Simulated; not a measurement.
# Screened interactions in PrO2 (Fm-3m), part 2 of 2

How strongly is the local Coulomb interaction screened in PrO2 (Fm-3m)?

Non-magnetic LDA, then constrained RPA, plane waves, PAW.

So far. Step 3 (Constrained RPA: Pr f, bands v1 to c6, 6×6×6 mesh …): On the Pr f shell, screening brings the on-site interaction from 24.0 eV down to U = 3.27 eV.

The database entry behind the starting cell differs from later determinations by our own check (0.1 to 0.3 % short, probably kX units), so it need not match the best structure at ambient conditions.

## 4. Constrained RPA: Pr f + anion p, bands v7 to c6, 6×6×6 mesh, medium accuracy

Level of this step: constrained RPA on LDA, plane waves, PAW.

input.yaml

```yaml
crystal:
  lattice:
    - [-2.6905, -2.6905, 0.0]
    - [-2.6905, 0.0, -2.6905]
    - [0.0, -2.6905, -2.6905]
  atoms:
    - { symbol: Pr, position: [0.0, 0.0, 0.0] }
    - { symbol: O, position: [0.25, 0.25, 0.25] }
    - { symbol: O, position: [0.75, 0.75, 0.75] }
kpoints:
  mp_grid: { grid: [12, 12, 12] }
hamiltonian:
  xc: lda
scf:
  occupations: { method: gaussian, width: 0.08 }
  n_extra_bands: 21
  max_iter: 150
  lower_state_search: "off"
output:
  crpa:
    kmesh: [6, 6, 6]
    target_bands: [v7, c6]
    projections: [{ species: Pr, l: f, shell: 4 }, { species: O, l: p, shell: 2 }]
  local_orbitals:
    kmesh: [6, 6, 6]
    orbitals: [{ species: Pr, l: f, shell: 4 }, { species: O, l: p, shell: 2 }]
    window: { bands: [v7, c6] }
    seedname: lo
```

On the command line:

```bash
dft run input.yaml --threads 8 --pin off --max-ram 14745MiB --backend cpu --events-out ev --progress --plain --runs-dir out
```

Numbers of over 12 decimals in the logs are rounded to 6 here.

The log of the run:

```text
[...]
Crystal: 3 atoms, lattice volume = 38.952 Å³
Basis set: ecut = 420 eV, 749 PW (Γ)
Bands: 34, of which v1, the nominal top of the filled ones, is band 13 counted from 1 (12 counted from 0)
Symmetry: 48 space group operations
[...]
k-points: 72 of 1728
[...]
SCF iter   1: F=—  HF=-7867.460808 eV  |F-HF|=—  |Δ(HF+E_count)|=         —  Δρ=3.66e-2  dr2=5.47e-1  ethr=1.77e-3  ⟨swp⟩=5.1  Hψ=11620  notcnv=0  defer=258
[...]
SCF iter   8: F=-7867.410238 eV  HF=-7867.410238 eV  |F-HF|=3.65e-8  |Δ(HF+E_count)|=   1.80e-8  Δρ=9.20e-6  dr2=3.68e-8  ethr=4.00e-10  ⟨swp⟩=2.0  Hψ=3664  notcnv=0
SCF 1 converged in 8 iterations: F = -7867.410238 eV  dr2 = 3.68e-8
[...]
cRPA screening: q 1/216
cRPA screening: q 2/216
cRPA screening: q 8/216 (q-point 3)
cRPA screening: q 14/216 (q-point 4)
cRPA screening: q 17/216 (q-point 8)
cRPA screening: q 23/216 (q-point 9)
cRPA screening: q 35/216 (q-point 10)
cRPA screening: q 47/216 (q-point 11)
cRPA screening: q 59/216 (q-point 12)
cRPA screening: q 65/216 (q-point 15)
[...]
cRPA screening: q 198/216 (q-point 89)
cRPA screening: q 204/216 (q-point 94)
cRPA screening: q 210/216 (q-point 95)
cRPA screening: q 216/216 (q-point 130)
SCF converged after 8 iterations
Free energy (F): -7867.410238 eV
[...]
Internal energy: -7867.356556 eV  (E = F + TS)
E sigma→0 (E₀):  -7867.383397 eV
Entropy (-TS):   -0.053682 eV (-17.894 meV/atom)
Fermi energy:    12.549541 eV
[...]
--- Band table (eV; the first three rows and the last of 72) ---
  k-point 0: bands = [... 9 lower, 10.2030, 10.2030, 10.2030, 12.7151, 12.7151, 12.7151, 12.9363, 13.4620, ... 17 higher]
  k-point 1: bands = [... 9 lower, 10.1339, 10.1764, 10.1764, 12.7106, 12.7106, 12.7157, 12.9460, 13.3944, ... 17 higher]
  k-point 2: bands = [... 9 lower, 9.9656, 10.1083, 10.1083, 12.6958, 12.6958, 12.7172, 12.9739, 13.2295, ... 17 higher]
  k-point 71: bands = [... 9 lower, 9.7287, 10.0845, 10.2044, 12.5549, 12.6393, 12.6393, 12.8563, 12.8617, ... 17 higher]
[...]
χ-basis size per q: N_G = 136..150
[...]
Each shell's averages of U are screened by what lies outside the whole window alone: parameters of one model of all the shells.
[...]
screened: U = 11.3723 eV, U' = 10.1314 eV, J = 0.5843 eV
      screened, to within: U = 1.5e-2 eV, U' = 1.5e-2 eV, J = 8.5e-4 eV
      bare: V = 26.0933 eV, V' = 24.5586 eV, J = 0.7126 eV
    Site 1, 2P, 3 of 3 p orbitals (Wannier functions 8, 9, 10; wannier90's mr 1, 2, 3):
      screened: U = 6.1110 eV, U' = 4.8641 eV, J = 0.6346 eV
      screened, to within: U = 7.1e-3 eV, U' = 7.1e-3 eV, J = 9.2e-4 eV
      bare: V = 17.5285 eV, V' = 15.9066 eV, J = 0.8264 eV
    Site 2, 2P, 3 of 3 p orbitals (Wannier functions 11, 12, 13; wannier90's mr 1, 2, 3):
      screened: U = 6.1110 eV, U' = 4.8641 eV, J = 0.6346 eV
      screened, to within: U = 7.1e-3 eV, U' = 7.1e-3 eV, J = 9.2e-4 eV
      bare: V = 17.5285 eV, V' = 15.9066 eV, J = 0.8264 eV
[...]
```

Run time: 9.1 min. Hardware: 8 threads of Arm Neoverse V1, shared host; peak memory 0.86 GiB; 68 min of CPU time.

This step gave:

- U: 11.37 eV
- U prime (inter-orbital): 10.13 eV
- J: 0.5843 eV
- bare V: 26.09 eV
- bare J: 0.7126 eV
- stated bound on U: 0.01435 eV
- U over bare V: 0.4358
- electrons in the window: 13.00
- head of the constrained inverse dielectric matrix: 0.2987
- least eigenvalue of the projection's overlap: 0.5940
- target functions: 13
- bands in the sums: 38
- r.m.s. miss of the model bands: 7.45e-4 eV
- width of the target bands: 6.925 eV
- weight of the projected orbitals in the window: 0.9164

On the Pr f shell, screening brings the on-site interaction from 26.1 eV down to U = 11.37 eV.

Kanamori averages over each shell's functions. Crpa shells, by row:

```tsv
site	element	shell	orbitals	U (eV)	U' (eV)	J (eV)	bare V (eV)	bare V' (eV)	bare J (eV)	bound on U (eV)
1	Pr	4F	7	11.37	10.13	0.5843	26.09	24.56	0.7126	0.01435
2	O	2P	3	6.111	4.864	0.6346	17.53	15.91	0.8264	0.0071
3	O	2P	3	6.111	4.864	0.6346	17.53	15.91	0.8264	0.0071
```

Density-density elements U_iijj, eV. U matrix, by row:

```tsv
orbital	Pr1 fz3	Pr1 fxz2	Pr1 fyz2	Pr1 fz(x2-y2)	Pr1 fxyz	Pr1 fx(x2-3y2)	Pr1 fy(3x2-y2)	O2 pz	O2 px	O2 py	O3 pz	O3 px	O3 py
Pr1 fz3	11.31	10.54	10.54	10.11	10.2	9.618	9.618	2.011	2.018	2.018	0.664	0.664	0.664
Pr1 fxz2	10.54	11.48	10.08	10.2	10.28	9.75	9.753	2.014	2.014	2.026	0.664	0.664	0.664
Pr1 fyz2	10.54	10.08	11.48	10.2	10.28	9.753	9.75	2.014	2.026	2.014	0.664	0.664	0.664
Pr1 fz(x2-y2)	10.11	10.2	10.2	11.01	10.34	10.16	10.16	2.015	2.021	2.021	0.664	0.664	0.664
Pr1 fxyz	10.2	10.28	10.28	10.34	11.21	10.25	10.25	2.022	2.022	2.022	0.664	0.664	0.664
Pr1 fx(x2-3y2)	9.618	9.75	9.753	10.16	10.25	11.56	10.93	2.025	2.013	2.013	0.664	0.664	0.664
Pr1 fy(3x2-y2)	9.618	9.753	9.75	10.16	10.25	10.93	11.56	2.025	2.013	2.013	0.664	0.664	0.664
O2 pz	2.011	2.014	2.014	2.015	2.022	2.025	2.025	6.111	4.864	4.864	0.905	0.905	0.905
O2 px	2.018	2.014	2.026	2.021	2.022	2.013	2.013	4.864	6.111	4.864	0.905	0.905	0.905
O2 py	2.018	2.026	2.014	2.021	2.022	2.013	2.013	4.864	4.864	6.111	0.905	0.905	0.905
O3 pz	0.664	0.664	0.664	0.664	0.664	0.664	0.664	0.905	0.905	0.905	6.111	4.864	4.864
O3 px	0.664	0.664	0.664	0.664	0.664	0.664	0.664	0.905	0.905	0.905	4.864	6.111	4.864
O3 py	0.664	0.664	0.664	0.664	0.664	0.664	0.664	0.905	0.905	0.905	4.864	4.864	6.111
```

Exchange elements U_ijji, eV. J matrix, by row:

```tsv
orbital	Pr1 fz3	Pr1 fxz2	Pr1 fyz2	Pr1 fz(x2-y2)	Pr1 fxyz	Pr1 fx(x2-3y2)	Pr1 fy(3x2-y2)	O2 pz	O2 px	O2 py	O3 pz	O3 px	O3 py
Pr1 fz3	-	0.398	0.398	0.91	0.921	0.43	0.43	0.017	0.011	0.011	0	0	0
Pr1 fxz2	0.398	-	0.705	0.579	0.586	0.548	0.549	0.013	0.012	0.017	0	0	0
Pr1 fyz2	0.398	0.705	-	0.579	0.586	0.549	0.548	0.013	0.017	0.012	0	0	0
Pr1 fz(x2-y2)	0.91	0.579	0.579	-	0.385	0.709	0.709	0.009	0.017	0.017	0	0	0
Pr1 fxyz	0.921	0.586	0.586	0.385	-	0.72	0.72	0.017	0.017	0.017	0	0	0
Pr1 fx(x2-3y2)	0.43	0.548	0.549	0.709	0.72	-	0.313	0.015	0.014	0.011	0	0	0
Pr1 fy(3x2-y2)	0.43	0.549	0.548	0.709	0.72	0.313	-	0.015	0.011	0.014	0	0	0
O2 pz	0.017	0.013	0.013	0.009	0.017	0.015	0.015	-	0.635	0.635	0	0	0
O2 px	0.011	0.012	0.017	0.017	0.017	0.014	0.011	0.635	-	0.635	0	0	0
O2 py	0.011	0.017	0.012	0.017	0.017	0.011	0.014	0.635	0.635	-	0	0	0
O3 pz	0	0	0	0	0	0	0	0	0	0	-	0.635	0.635
O3 px	0	0	0	0	0	0	0	0	0	0	0.635	-	0.635
O3 py	0	0	0	0	0	0	0	0	0	0	0.635	0.635	-
```

Projected local orbitals of the target window. Electronic bands along the path, in eV, zero at the Fermi level; # counts the bands kept:

```tsv
point	#3	#4	#5	#6	#7	#8	#9	#10
Γ	-5.61	-2.35	-2.35	-2.35	0.17	0.17	0.17	0.39
X	-3.02	-2.47	-2.47	-2.36	-0.09	0.05	0.05	0.21
U	-3.12	-3.09	-2.50	-2.02	0.01	0.08	0.08	0.22
jump to K	-3.12	-3.09	-2.50	-2.02	0.01	0.08	0.08	0.22
Γ	-5.61	-2.35	-2.35	-2.35	0.17	0.17	0.17	0.39
L	-3.08	-2.99	-2.57	-2.57	-0.07	0.07	0.07	0.17
W	-2.82	-2.82	-2.46	-2.35	0.00	0.09	0.09	0.31
X	-3.02	-2.47	-2.47	-2.36	-0.09	0.05	0.05	0.21
```

The same for Kohn-Sham, solved directly:

```tsv
point	#3	#4	#5	#6	#7	#8	#9	#10
Γ	-5.61	-2.35	-2.35	-2.35	0.17	0.17	0.17	0.39
X	-3.02	-2.47	-2.47	-2.36	-0.09	0.05	0.05	0.21
U	-3.12	-3.09	-2.50	-2.02	0.01	0.08	0.08	0.22
K	-3.12	-3.09	-2.50	-2.02	0.01	0.08	0.08	0.22
Γ	-5.61	-2.35	-2.35	-2.35	0.17	0.17	0.17	0.39
L	-3.08	-2.99	-2.57	-2.57	-0.07	0.07	0.07	0.17
W	-2.82	-2.82	-2.47	-2.35	0.01	0.09	0.09	0.31
X	-3.02	-2.47	-2.47	-2.36	-0.09	0.05	0.05	0.21
```

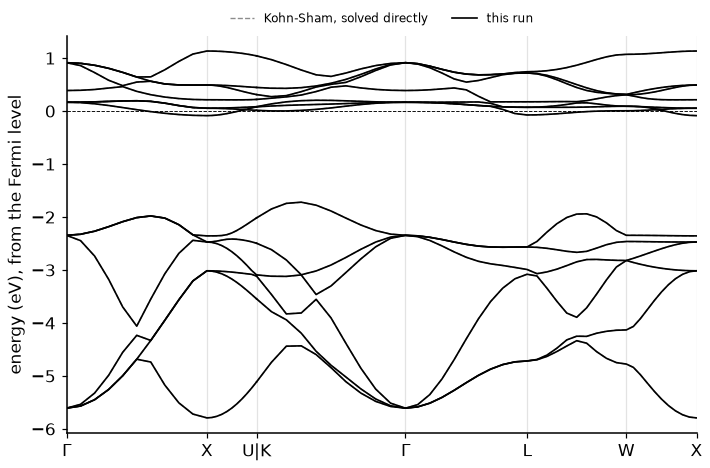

Electronic bands along the path; dashed: Kohn-Sham, solved directly.

Onsite levels, by row:

```tsv
orbital	level less Fermi level (eV)
Pr1 fz3	0.0413
Pr1 fxz2	0.007
Pr1 fyz2	0.007
Pr1 fz(x2-y2)	-0.0136
Pr1 fxyz	0.0528
Pr1 fx(x2-3y2)	0.0207
Pr1 fy(3x2-y2)	0.0207
O2 pz	-3.049
O2 px	-3.049
O2 py	-3.049
O3 pz	-3.049
O3 px	-3.049
O3 py	-3.049
```

Largest distinct elements between sites. Hoppings, by row:

```tsv
from	to	cell	distance (Å)	t (eV)
O3 pz	O2 pz	1 0 0	2.69	0.5608
Pr1 fxyz	O2 pz	-1 0 0	2.33	0.2951
O2 pz	Pr1 fz3	0 1 0	2.33	-0.2798
O2 pz	O3 pz	-1 1 -1	4.66	0.2701
Pr1 fz(x2-y2)	O3 py	-1 0 -1	2.33	-0.2233
O2 px	Pr1 fx(x2-3y2)	0 0 0	2.33	-0.2212
O3 px	Pr1 fyz2	0 1 1	2.33	0.2133
O2 px	O3 py	0 -1 -1	2.69	0.2014
O3 pz	Pr1 fy(3x2-y2)	0 1 1	2.33	-0.1842
O2 py	O3 pz	-1 1 -1	4.66	-0.1833
Pr1 fxz2	O2 px	-1 0 0	2.33	0.1713
O2 px	O2 px	1 -1 0	3.805	-0.1454
```

## 5. The windows together

Times are wall times on 8 threads of Arm Neoverse V1, shared host, good to a factor of about two.

```tsv
target	bands	functions	width (eV)	bare V (eV)	U (eV)	U′ (eV)	J (eV)	U/V	time
Pr f	v1–c6	7	1.22	24.04	3.27	2.25	0.48	0.14	4.1 min
Pr f + anion p	v7–c6	13	6.93	26.09	11.37	10.13	0.58	0.44	9.1 min
```

## 6. Summary of results

```yaml
pr_f: U 3.27 eV, U′ 2.25 eV, J 0.48 eV, bare V 24.0 eV
pr_f_anion_p: U 11.37 eV, U′ 10.13 eV, J 0.58 eV, bare V 26.1 eV
method: constrained RPA on non-magnetic LDA, 6×6×6 mesh, static; search for lower states off
```

For Pr f, screening cuts the on-site interaction from 24.04 eV to 3.27 eV (14 %), while J goes only from 0.65 eV to 0.48 eV: the monopole is screened far more than the multipoles. U − 2J differs from U′ by +0.06 eV, so the Kanamori relation holds well. U is 2.7 times the width of the target bands. With the window Pr f + anion p U becomes 11.37 eV and the bare V 26.09 eV, so U/V goes from 0.14 to 0.44. The parent state is non-magnetic and the interaction static (zero frequency); U depends on the window and the orbitals, so it belongs to this model alone. The bands cross the Fermi level under this constraint, which need not be the crystal's state: magnetic order, correlation or a lattice distortion may open a gap. A window that holds the anion p bands defines a model with explicit ligands; its U belongs to that model and is not the U of DFT+U.

[Paths, hosts, dates, memory and timing lines, banners, echoed tables and standing remarks are left out of the program output.]

[Logs are printed without paths, hosts, clocks, repeated set-up lines and the standing remarks that a program may print on its own settings, such as how far it seeks lower states.]

[Runs of the session that timed out or met a known fault of the program may be left out.]

[Hosts, paths, dates, database ids (printed as entryN), source tags and the programs' standing remarks are cut or masked in the printed files.]
